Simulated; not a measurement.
# Spinning sidebands of ⁷Li in Li₂MnBr₄

Li₂MnBr₄ in the orthorhombic space group Imm2. Each Mn ion has spin 5/2; the little of its spin density that sits at the other nuclei shifts their NMR lines. That density was computed with PBEsol (U = 3.9 eV on Mn), relaxed atoms and all moments parallel, and scaled down to the polarisation that a field gives above the ordering temperature, as S(S + 1)/(T − θ), with θ set to zero, which leaves the size of the shifts rough. The spread of the sidebands comes from the dipole fields of the ions. The spectra are drawn for 9.4 T (155.6 MHz) and 320 K, with lines of a set width; real ones are often much broader and then run together.

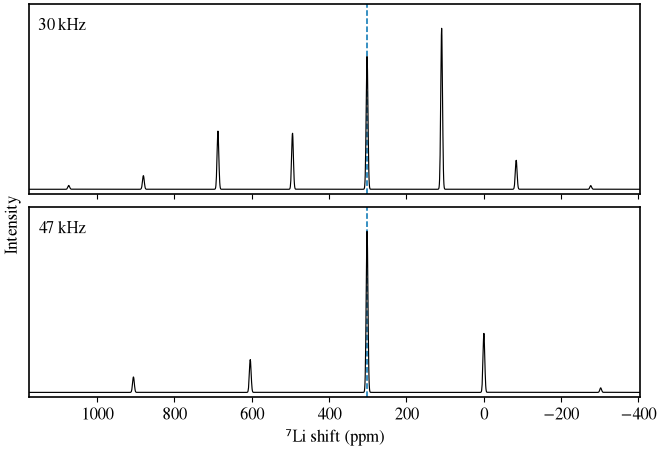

The isotropic line stands at 302 ppm (dashed) in both spectra. All others are sidebands, 193 ppm apart at 30 kHz and 302 ppm at 47 kHz, so they move when the rate changes and give themselves away. At 30 kHz a sideband is even stronger than the isotropic line. Orbital shifts and those from an anisotropic g aren't included. Quadrupolar couplings are left out too. Whether Li₂MnBr₄ takes this structure at room conditions isn't tested here.

Cost of the run (SCF and fields at the nuclei, PBEsol+U, spin-polarised, Li2MnBr4, 14 atoms, k-mesh 2×4×4, cutoff 420 eV): 22 s of wall time on 4 threads of Arm Neoverse V2, shared host.
